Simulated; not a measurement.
**Geometry relaxation, with input and output: C$_{6}$H$_{5}$N$_{3}$O$_{2}$W (part 1 of 2)**

C$_{6}$H$_{5}$N$_{3}$O$_{2}$W (WCp(NO)2(CN)), multiplicity 3, computed with UKS r2SCAN-D4/def2-SVP.

The geometry: r2SCAN-D4/def2-SVP start. Figures and captions count atoms from 1; the log counts them from 0 in places.

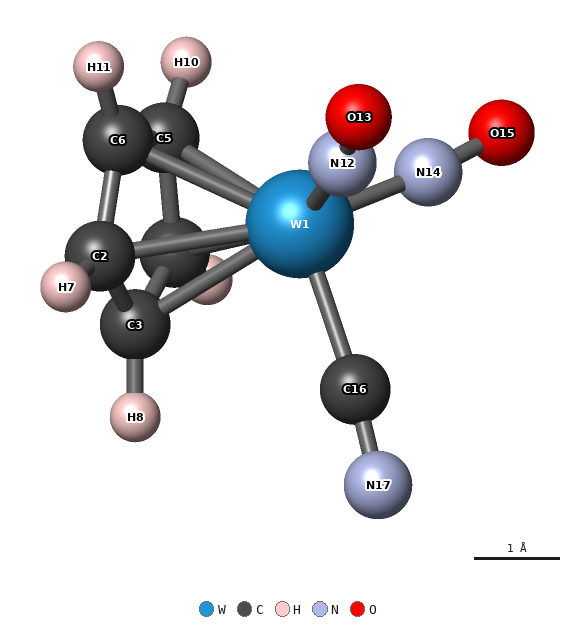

Fig. 1: The input geometry (ball-and-stick view, seen at a tilt; atoms are numbered from 1 in the order of the input). Sticks mark near contacts.

Input file:
```yaml
crystal:
  periodic: [false, false, false]
  atoms:
    - {symbol: W, position_ang: [0.075880, 0.115959, -0.778401]}
    - {symbol: C, position_ang: [0.707392, -0.997785, 1.256870]}
    - {symbol: C, position_ang: [-0.716836, -1.003169, 1.222634]}
    - {symbol: C, position_ang: [-1.175703, 0.341354, 1.268589]}
    - {symbol: C, position_ang: [-0.026135, 1.194732, 1.327712]}
    - {symbol: C, position_ang: [1.136223, 0.366666, 1.322036]}
    - {symbol: H, position_ang: [1.351086, -1.877977, 1.236219]}
    - {symbol: H, position_ang: [-1.346546, -1.888580, 1.133897]}
    - {symbol: H, position_ang: [-2.217703, 0.663651, 1.256518]}
    - {symbol: H, position_ang: [-0.037940, 2.283899, 1.386136]}
    - {symbol: H, position_ang: [2.169535, 0.712377, 1.374463]}
    - {symbol: N, position_ang: [1.608806, 0.056945, -1.795041]}
    - {symbol: O, position_ang: [2.658670, 0.051666, -2.313806]}
    - {symbol: N, position_ang: [-0.652461, 1.467772, -1.793976]}
    - {symbol: O, position_ang: [-1.120611, 2.410047, -2.307965]}
    - {symbol: C, position_ang: [-0.917938, -1.482327, -1.692215]}
    - {symbol: N, position_ang: [-1.495699, -2.415247, -2.103680]}
basis:
  gaussian: {orbitals: def2-SVP}
magnetization: {spin_polarized: true, initial_magnetization: 2}
hamiltonian: {xc: r2scan, dispersion: d4}
scf: {lower_state_search: "off"}
output: {orbitals: {seedname: orbitals}}
relax: {f_tol: 0.03, max_steps: 70}
```

Run as:
```bash
dft run in.yaml --threads 2 --pin off --events-out ev --progress --plain --max-ram 22528MiB --backend cuda --devices 0, --max-vram 18GiB
```

What the program printed:
```
Functional definition: r2SCAN
  name "r2SCAN"
  cite "Furness, Kaplan, Ning, Perdew & Sun, J. Phys. Chem. Lett. 11, 8208 (2020) doi:10.1021/acs.jpclett.0c02405"
  cite "Furness, Kaplan, Ning, Perdew & Sun, J. Phys. Chem. Lett. 11, 9248 (2020) doi:10.1021/acs.jpclett.0c03077"
  parent r2scan
  parameter k0 = 0.174
  parameter k1 = 0.065
  parameter a1 = 4.9479
  exchange = r2scan_x(k0 = k0, k1 = k1, a1 = a1)
  correlation = r2scan_c
these checks for a lower state are left out or cut short: stability, starts, cluster_reference, orbital_swaps, neighbouring_geometries, increment
2347 factors; their error is unknown
mean field evaluation 1: about -16659.4088 eV, gradient 5.2e1 eV
mean field evaluation 2: about -16556.3741 eV, gradient 1.6e2 eV
mean field evaluation 4: about -16666.2764 eV, gradient 3.7e1 eV
mean field evaluation 8: about -16672.9978 eV, gradient 6.1e0 eV
mean field evaluation 16: about -16673.2143 eV, gradient 1.6e-1 eV
mean field evaluation 32: about -16673.0810 eV, gradient 2.1e-3 eV
mean field -16673.08102145 eV, -612.7244261180 hartree, gradient 4.4e-6 eV, S^2 2.067873; 0 other end points of the search recorded, 0 dependent functions left out
the calculation of the forces begins
reference -16673.08104770 eV, -612.7244270826 hartree; 47, 45 occupied and 164, 166 virtual orbitals, 2347 factors
relax step   1: F+E_penalty+E_count = -16673.24547025 eV  Δ(F+E_penalty+E_count) = +0.000e0 eV  max|allowed force component| = 1.374e0 eV/Å  Δτ_max = 0.0000 Å  (43 SCF iters, accepted)
these checks for a lower state are left out or cut short: stability, starts, cluster_reference, orbital_swaps, neighbouring_geometries, increment
2347 factors; their error is unknown
mean field -16673.38276475 eV, -612.7355149797 hartree, gradient 2.1e-6 eV, S^2 2.068932; 0 other end points of the search recorded, 0 dependent functions left out
the calculation of the forces begins
reference -16673.38279094 eV, -612.7355159424 hartree; 47, 45 occupied and 164, 166 virtual orbitals, 2347 factors
relax step   2: F+E_penalty+E_count = -16673.54687981 eV  Δ(F+E_penalty+E_count) = -3.014e-1 eV  max|allowed force component| = 2.540e-1 eV/Å  Δτ_max = 0.1975 Å  (40 SCF iters, accepted)
these checks for a lower state are left out or cut short: stability, starts, cluster_reference, orbital_swaps, neighbouring_geometries, increment
2347 factors; their error is unknown
mean field evaluation 64: about -16673.5194 eV, gradient 2.3e-1 eV
mean field -16673.40166884 eV, -612.7362096922 hartree, gradient 1.9e-6 eV, S^2 2.065860; 0 other end points of the search recorded, 0 dependent functions left out
the calculation of the forces begins
reference -16673.40169515 eV, -612.7362106591 hartree; 47, 45 occupied and 164, 166 virtual orbitals, 2347 factors
relax step   3: F+E_penalty+E_count = -16673.56671647 eV  Δ(F+E_penalty+E_count) = -1.984e-2 eV  max|allowed force component| = 1.024e-1 eV/Å  Δτ_max = 0.0735 Å  (35 SCF iters, accepted)
these checks for a lower state are left out or cut short: stability, starts, cluster_reference, orbital_swaps, neighbouring_geometries, increment
2347 factors; their error is unknown
mean field -16673.40563443 eV, -612.7363554251 hartree, gradient 2.7e-6 eV, S^2 2.065188; 0 other end points of the search recorded, 0 dependent functions left out
the calculation of the forces begins
reference -16673.40566074 eV, -612.7363563920 hartree; 47, 45 occupied and 164, 166 virtual orbitals, 2347 factors
relax step   4: F+E_penalty+E_count = -16673.57088861 eV  Δ(F+E_penalty+E_count) = -4.172e-3 eV  max|allowed force component| = 1.043e-1 eV/Å  Δτ_max = 0.0431 Å  (29 SCF iters, accepted)
these checks for a lower state are left out or cut short: stability, starts, cluster_reference, orbital_swaps, neighbouring_geometries, increment
2347 factors; their error is unknown
mean field -16673.40808697 eV, -612.7364455541 hartree, gradient 2.9e-6 eV, S^2 2.065143; 0 other end points of the search recorded, 0 dependent functions left out
the calculation of the forces begins
reference -16673.40811326 eV, -612.7364465203 hartree; 47, 45 occupied and 164, 166 virtual orbitals, 2347 factors
relax step   5: F+E_penalty+E_count = -16673.57338289 eV  Δ(F+E_penalty+E_count) = -2.494e-3 eV  max|allowed force component| = 1.459e-1 eV/Å  Δτ_max = 0.0480 Å  (35 SCF iters, accepted)
these checks for a lower state are left out or cut short: stability, starts, cluster_reference, orbital_swaps, neighbouring_geometries, increment
2347 factors; their error is unknown
mean field evaluation 96: about -16673.4088 eV, gradient 1.9e-6 eV
mean field -16673.40883346 eV, -612.7364729873 hartree, gradient 1.9e-6 eV, S^2 2.065614; 0 other end points of the search recorded, 0 dependent functions left out
the calculation of the forces begins
reference -16673.40885972 eV, -612.7364739522 hartree; 47, 45 occupied and 164, 166 virtual orbitals, 2347 factors
relax step   6: F+E_penalty+E_count = -16673.57400473 eV  Δ(F+E_penalty+E_count) = -6.218e-4 eV  max|allowed force component| = 5.254e-2 eV/Å  Δτ_max = 0.0310 Å  (37 SCF iters, accepted)
these checks for a lower state are left out or cut short: stability, starts, cluster_reference, orbital_swaps, neighbouring_geometries, increment
2347 factors; their error is unknown
mean field -16673.40910548 eV, -612.7364829836 hartree, gradient 3.2e-6 eV, S^2 2.065430; 0 other end points of the search recorded, 0 dependent functions left out
the calculation of the forces begins
reference -16673.40913174 eV, -612.7364839488 hartree; 47, 45 occupied and 164, 166 virtual orbitals, 2347 factors
relax step   7: F+E_penalty+E_count = -16673.57433131 eV  Δ(F+E_penalty+E_count) = -3.266e-4 eV  max|allowed force component| = 1.998e-2 eV/Å  Δτ_max = 0.0070 Å  (31 SCF iters, accepted)
```

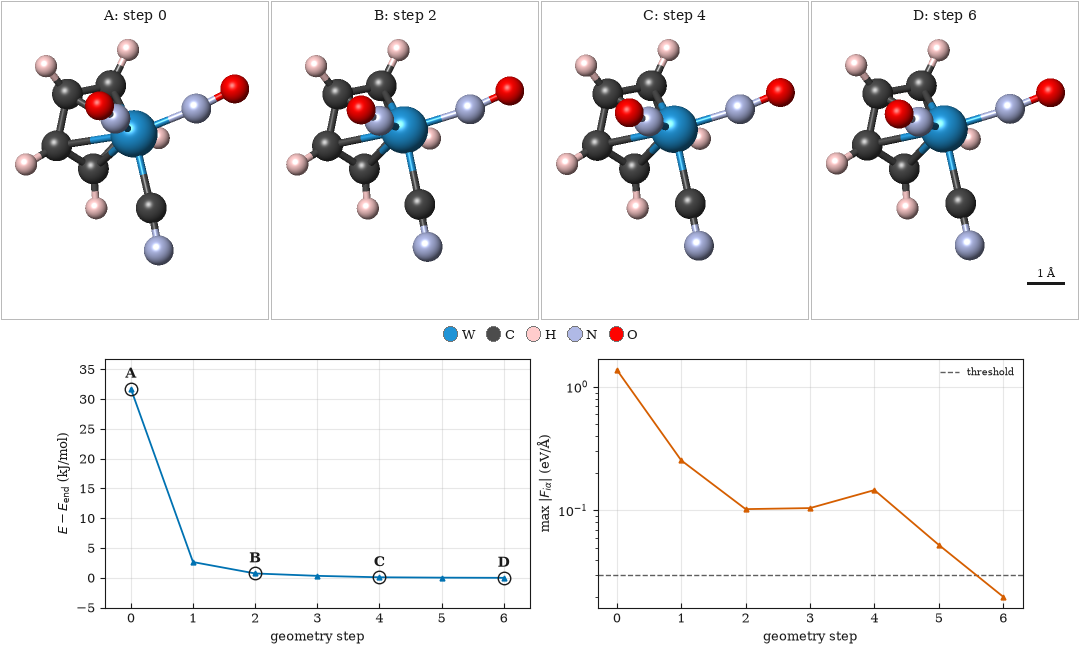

Fig. 2: Frames of the relaxation (ball-and-stick view, seen at a tilt) above the curves, on which the letters mark them (the first geometry is step 0 here and step 1 in the log).

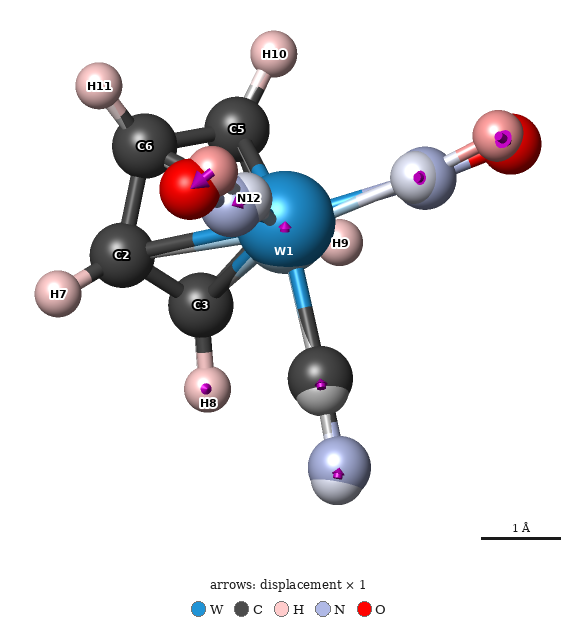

Fig. 3: Start (faint) and end (solid) with the displacements as pink arrows, at true length (ball-and-stick view, seen at a tilt). The two geometries are laid on each other by the best rigid fit. The largest move after the best rigid fit is that of O13, 0.36 Å. Largest moves by element: O 0.36 Å, N 0.20 Å, W 0.14 Å, C 0.14 Å, H 0.11 Å. Among the contacts that change: W1–C5 2.369 → 2.330 Å, W1–N12 1.840 → 1.870 Å, W1–C3 2.426 → 2.451 Å, N12–O13 1.171 → 1.185 Å. Among the angles that change: W1–C16–N17 174.7° → 179.4°. After 6 geometry steps the energy has fallen by 31.7 kJ/mol. The largest force component goes from 1.4 to 0.02 eV/Å. (Atoms are counted from 1 in the order of the input.)

```
Total energy: -16673.57435757 eV, -612.7425558861 hartree
Atom 0 at     0.152462     0.230410    -0.790114 Å, force    -0.012852    -0.018812    -0.001671 eV/Å
Atom 1 at     0.729264    -0.980588     1.219856 Å, force    -0.005258    -0.002033    -0.001422 eV/Å
Atom 2 at    -0.692986    -0.998626     1.154734 Å, force     0.010242    -0.001149    -0.000397 eV/Å
Atom 3 at    -1.175984     0.335447     1.231647 Å, force    -0.002944     0.002648    -0.001937 eV/Å
Atom 4 at    -0.043011     1.199442     1.319709 Å, force     0.000260    -0.002459    -0.002053 eV/Å
Atom 5 at     1.138407     0.382650     1.315399 Å, force    -0.003521     0.004007     0.002976 eV/Å
Atom 6 at     1.384713    -1.850532     1.177081 Å, force     0.001565    -0.000381    -0.000862 eV/Å
Atom 7 at    -1.309224    -1.889354     1.033306 Å, force    -0.000709    -0.001859     0.000320 eV/Å
Atom 8 at    -2.220899     0.643987     1.195538 Å, force    -0.001091    -0.000932     0.001416 eV/Å
Atom 9 at    -0.071712     2.287416     1.399757 Å, force    -0.000272     0.004069     0.001511 eV/Å
Atom 10 at     2.166756     0.739556     1.392005 Å, force     0.002236     0.002298     0.001132 eV/Å
Atom 11 at     1.723035    -0.105412    -1.747041 Å, force     0.019983    -0.003907    -0.015125 eV/Å
Atom 12 at     2.786853    -0.279418    -2.239960 Å, force    -0.015365     0.001519     0.009675 eV/Å
Atom 13 at    -0.805255     1.521751    -1.744485 Å, force    -0.007863     0.007240    -0.006690 eV/Å
Atom 14 at    -1.414694     2.416834    -2.226000 Å, force     0.008867    -0.005541     0.006325 eV/Å
Atom 15 at    -0.882057    -1.372155    -1.617990 Å, force     0.009288     0.016669     0.007328 eV/Å
Atom 16 at    -1.465648    -2.281426    -2.073451 Å, force    -0.002567    -0.001376    -0.000524 eV/Å
Dipole moment:     0.353450     0.551012     1.262951 e Å
Checks for a lower state left out: stability, starts, cluster_reference, orbital_swaps, neighbouring_geometries, increment
```

Timing: the r2SCAN-D4/def2-SVP relaxation behind this (17 atoms in its input) took 36 s on one NVIDIA H100 GPU, with 2 threads of AMD EPYC 7R13. The host and GPU were shared with other jobs. The program was a development build.
